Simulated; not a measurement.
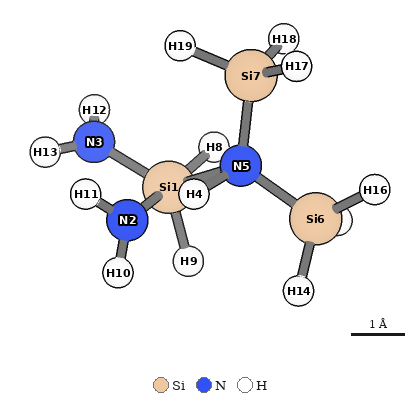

Fig. 1: The input geometry (ball-and-stick view, seen at a tilt; atoms are numbered from 1 in the order of the input). Bond lengths as drawn: H–N 1.01 to 1.19 Å, H–Si 1.48 to 1.52 Å and N–Si 1.72 to 2.01 Å.

## Run report: Si₃N₃H₁₃, single-point calculation

- system: Si₃N₃H₁₃
- method: RKS PBE0-D4/def2-TZVPP

The geometry is a transition state. The reaction was set up to form Si1–N5 and N2–H4 and to break Si1–N2 and H4–N5 (atoms counted from 1 in the order of the input); sticks are drawn by distance alone. The geometry comes from this level: PBE0-D4/def2-TZVP.

**What the program printed**
```
Functional definition: PBE0
  name "PBE0"
  cite "Adamo & Barone, J. Chem. Phys. 110, 6158 (1999) doi:10.1063/1.478522"
  cite "Perdew, Burke & Ernzerhof, Phys. Rev. Lett. 77, 3865 (1996) doi:10.1103/PhysRevLett.77.3865"
  parent pbe
  parameter a = 0.25
  parameter kappa = 0.804
  parameter beta = 0.06672455060314922
  exchange = (1 - a)*pbe_x(kappa = kappa, mu = beta*pi^2/3) + a*exact_x
  correlation = pbe_c(beta = beta)
2105 factors; their error is unknown
mean field evaluation 1: about -28288.4783 eV, gradient 9.0e1 eV
mean field evaluation 2: about -28265.1083 eV, gradient 1.3e2 eV
mean field evaluation 4: about -28303.2165 eV, gradient 7.2e0 eV
mean field evaluation 8: about -28303.3266 eV, gradient 4.7e-1 eV
mean field evaluation 16: about -28303.3821 eV, gradient 1.0e-4 eV
mean field -28303.38214747 eV, -1040.1301091980 hartree, gradient 2.7e-5 eV, S^2 0.000000; 0 other end points of the search recorded, 0 dependent functions left out
reference -28303.38218885 eV, -1040.1301107189 hartree; 38, 38 occupied and 363, 363 virtual orbitals, 2105 factors
Total energy: -28303.86900894 eV, -1040.1480010269 hartree
```

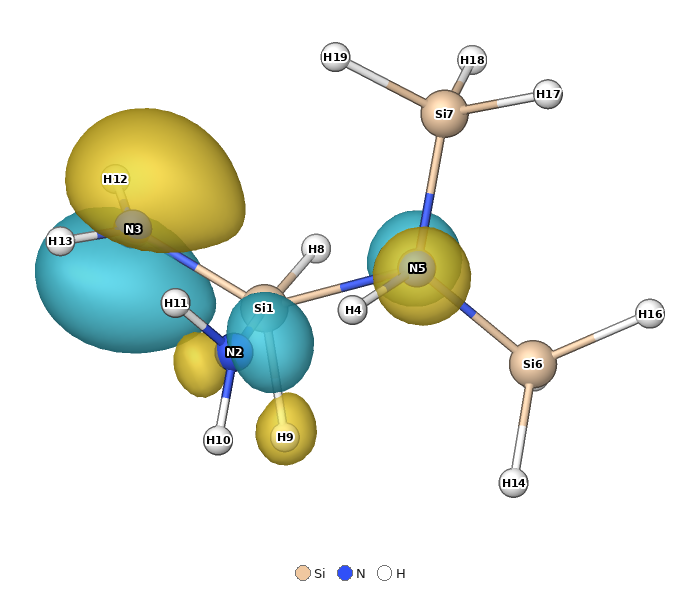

Fig. 2: One frontier orbital at ±0.15 Å⁻³ᐟ² (yellow and cyan are the two phases), seen face on. The HOMO−1, at −7.36 eV. Its weight (Hirshfeld) is mainly on N3 (55 %), Si1 (10 %) and N5 (10 %).

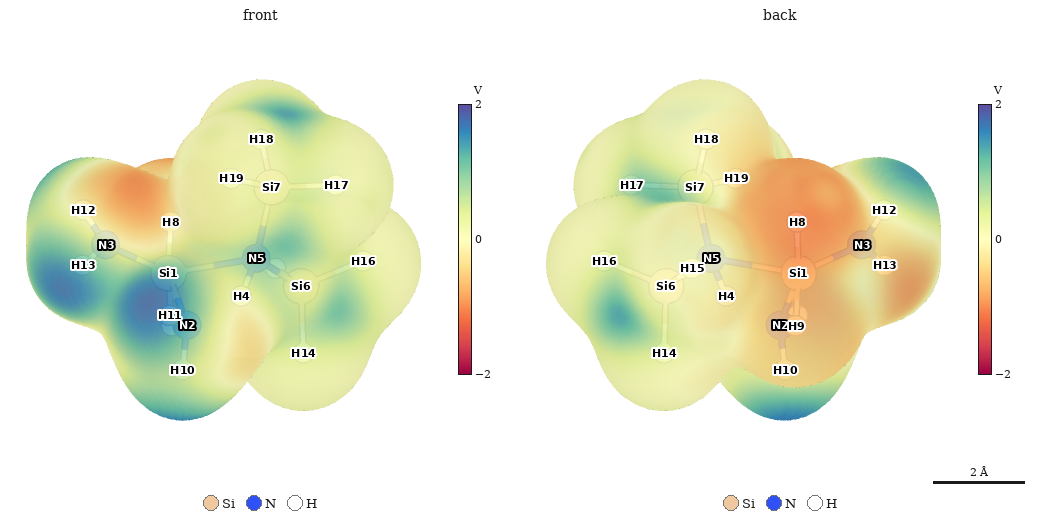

Fig. 3: The electrostatic potential painted on the density surface at 0.002 e/bohr³, seen at a tilt and from behind; the colour scale runs from red (negative) to blue (positive).

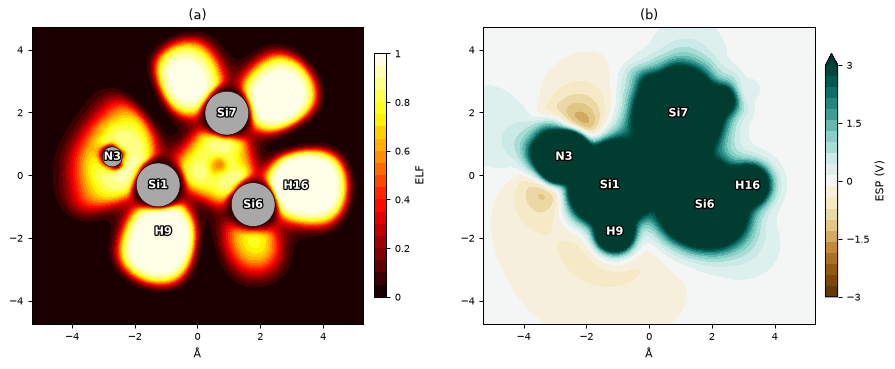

Fig. 4: (a) ELF; (b) molecular electrostatic potential on the plane of atoms N3, Si1 and H9. Grey discs, where drawn, cover atomic cores. Atoms in the plane: Si, N and H. Si–H (1.50 Å): the ELF climbs to about 1 towards the hydrogen, as it does in any bond to H.

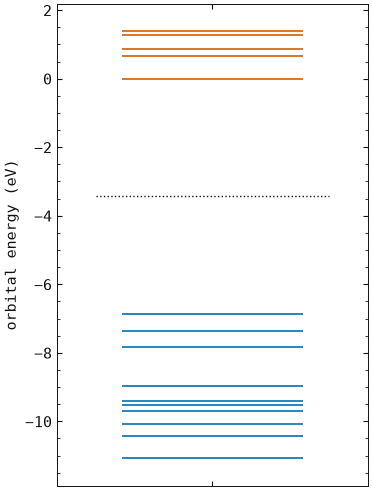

Fig. 5: Orbital energies near the frontier; the dotted line parts filled from empty levels, and levels within 0.02 eV of each other stand side by side. Highest filled −6.87 eV, lowest empty 0.00 eV, 6.87 eV apart.

This output came from the following input.

**Input file**
```yaml
crystal:
  periodic: [false, false, false]
  atoms:
    - {symbol: Si, position_ang: [-0.743424, 0.964504, 0.004896]}
    - {symbol: N, position_ang: [1.070048, 1.587234, 0.192893]}
    - {symbol: N, position_ang: [-0.993977, 1.901089, -1.411580]}
    - {symbol: H, position_ang: [1.133764, 0.192917, 0.332893]}
    - {symbol: N, position_ang: [0.347535, -0.701364, 0.264907]}
    - {symbol: Si, position_ang: [-0.021667, -1.436684, 1.815703]}
    - {symbol: Si, position_ang: [0.482538, -1.709306, -1.162219]}
    - {symbol: H, position_ang: [-1.954109, 0.087358, -0.274254]}
    - {symbol: H, position_ang: [-1.053038, 1.355129, 1.421849]}
    - {symbol: H, position_ang: [1.243708, 2.179075, 0.994011]}
    - {symbol: H, position_ang: [1.546929, 1.969617, -0.613106]}
    - {symbol: H, position_ang: [-1.838295, 1.787236, -1.946902]}
    - {symbol: H, position_ang: [-0.467693, 2.719526, -1.666490]}
    - {symbol: H, position_ang: [0.636830, -0.635484, 2.877579]}
    - {symbol: H, position_ang: [-1.488922, -1.475695, 2.033931]}
    - {symbol: H, position_ang: [0.511520, -2.826253, 1.836175]}
    - {symbol: H, position_ang: [1.477853, -2.786134, -0.922859]}
    - {symbol: H, position_ang: [-0.828381, -2.321061, -1.492839]}
    - {symbol: H, position_ang: [0.938682, -0.851801, -2.284588]}
basis:
  gaussian: {orbitals: def2-TZVPP}
hamiltonian: {xc: pbe0, dispersion: d4}
output: {orbitals: {seedname: orbitals}}
```

Launch command:
```bash
dft run in.yaml --threads 4 --pin off --events-out ev --progress --plain --max-ram 66560MiB --backend cuda --devices 0, --max-vram 37GiB
```

**Summary**

| quantity | value |
| --- | --- |
| outcome | converged |
| total energy | −28303.8690 eV |
| mean-field energy | −28303.3822 eV |
| dispersion energy | −0.4868 eV |
| SCF solution under orbital rotations | stable |
| HOMO | −6.87 eV |
| LUMO | 0.00 eV |
| hardware | 4 CPU threads and a GPU, shared host |
| wall time | 6.5 s (CPU time 6.9 s) |
| peak memory | 0.89 GiB |

Hardware: one NVIDIA H100 GPU, with 4 threads of AMD EPYC 7R13. The machine and GPU were shared, and the program was a development build.
